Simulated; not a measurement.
Single-point calculation of CH₇BN₂O

The run: single-point calculation of CH₇BN₂O, SMILES COB(N)N. Method and program: RKS B97M-V/def2-TZVPP.

The geometry comes from this level: PBE0-D4/def2-TZVP.

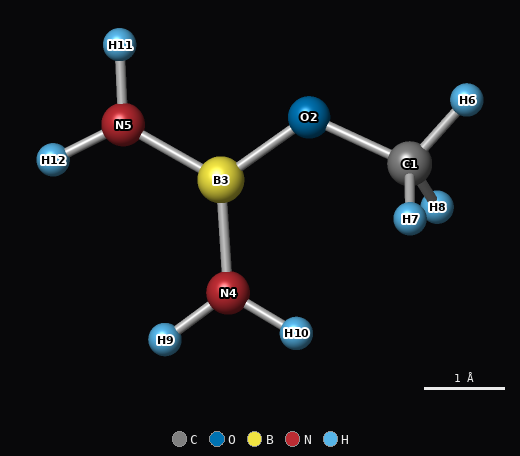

**Figure 1.** The input geometry (ball-and-stick view, seen at a tilt; atoms are numbered from 1 in the order of the input).

## Input
```yaml
crystal:
  periodic: [false, false, false]
  atoms:
    - {symbol: C, position_ang: [0.739183, 1.554728, -0.573808]}
    - {symbol: O, position_ang: [-0.437633, 0.933650, -0.140657]}
    - {symbol: B, position_ang: [-0.445525, -0.401872, 0.210297]}
    - {symbol: N, position_ang: [0.728313, -1.198512, 0.146694]}
    - {symbol: N, position_ang: [-1.690498, -0.926911, 0.635548]}
    - {symbol: H, position_ang: [0.512579, 2.599664, -0.791812]}
    - {symbol: H, position_ang: [1.521967, 1.529792, 0.194967]}
    - {symbol: H, position_ang: [1.132313, 1.093889, -1.488941]}
    - {symbol: H, position_ang: [0.744048, -2.169018, 0.397840]}
    - {symbol: H, position_ang: [1.618754, -0.846356, -0.149123]}
    - {symbol: H, position_ang: [-2.508220, -0.347695, 0.675239]}
    - {symbol: H, position_ang: [-1.838282, -1.876559, 0.917557]}
basis:
  gaussian: {orbitals: def2-TZVPP}
hamiltonian: {xc: {name: B97M-V}}
output: {orbitals: {seedname: orbitals}}
```

Machine: 4 threads of Arm Neoverse V2, 23 GiB of memory available, shared host.

Launch command:
```bash
dft run in.yaml --threads 4 --pin off --events-out ev --progress --plain --max-ram 10444MiB
```

## The program's output
```
Functional definition: B97M-V
  name "B97M-V"
  cite "Mardirossian & Head-Gordon, J. Chem. Phys. 142, 074111 (2015) doi:10.1063/1.4907719"
  cite "Becke, J. Chem. Phys. 107, 8554 (1997) doi:10.1063/1.475007"
  cite "Vydrov & Van Voorhis, J. Chem. Phys. 133, 244103 (2010) doi:10.1063/1.3521275"
  # Of w^i u^j: cxij and so on, Table III.
  parameter cx00 = 1.000
  parameter cx01 = 1.308
  parameter cx02 = 1.901
  parameter cx10 = 0.416
  parameter cx11 = 3.070
  parameter css00 = 1.000
  parameter css02 = -1.855
  parameter css10 = -5.668
  parameter css32 = -20.497
  parameter css42 = -20.364
  parameter cos00 = 1.000
  parameter cos01 = 1.573
  parameter cos03 = -6.298
  parameter cos10 = 2.535
  parameter cos32 = -6.427
  parameter b = 6.0
  parameter c = 0.01
  gx(w, u) = cx00 + cx01*u + cx02*u^2 + (cx10 + cx11*u)*w
  gss(w, u) = css00 + css02*u^2 + css10*w + (css32*w^3 + css42*w^4)*u^2
  gos(w, u) = cos00 + cos01*u + cos03*u^3 + cos10*w + cos32*w^3*u^2
  exchange = spin_sum(e_x_unif_s*gx(b97_w, b97_u_x))
  correlation = spin_sum(e_c_pw_mod_same_spin*gss(b97_w, b97_u_same))
      + integral(e_c_pw_mod_opposite_spin*gos(b97_w_opposite, b97_u_opposite)) + vv10(b, c)
1223 factors; their error is unknown
mean field evaluation 1: about -6844.2434 eV, gradient 9.1e1 eV
mean field evaluation 2: about -6824.1122 eV, gradient 1.3e2 eV
mean field evaluation 4: about -6859.8246 eV, gradient 9.3e0 eV
mean field evaluation 8: about -6859.9926 eV, gradient 2.8e-1 eV
mean field evaluation 16: about -6859.9751 eV, gradient 3.7e-4 eV
mean field -6859.97512980 eV, -252.0994361618 hartree, gradient 4.3e-5 eV, S^2 0.000000; 0 other end points of the search recorded, 0 dependent functions left out
reference -6859.97519132 eV, -252.0994384227 hartree; 20, 20 occupied and 233, 233 virtual orbitals, 1223 factors
Total energy: -6859.97519132 eV, -252.0994384227 hartree
```

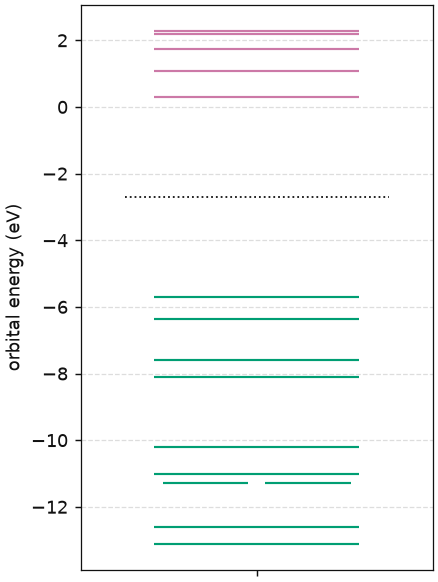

**Figure 2.** Orbital energies near the frontier; the dotted line parts filled from empty levels, and levels within 0.02 eV of each other stand side by side. Highest filled −5.72 eV, lowest empty 0.29 eV, 6.01 eV apart.

## Results in brief

- outcome: converged
- total energy: −6859.9752 eV
- SCF solution under orbital rotations: stable
- HOMO: −5.72 eV
- LUMO: 0.29 eV
- wall time: 7.5 s (CPU time 28 s)
- peak memory: 0.37 GiB
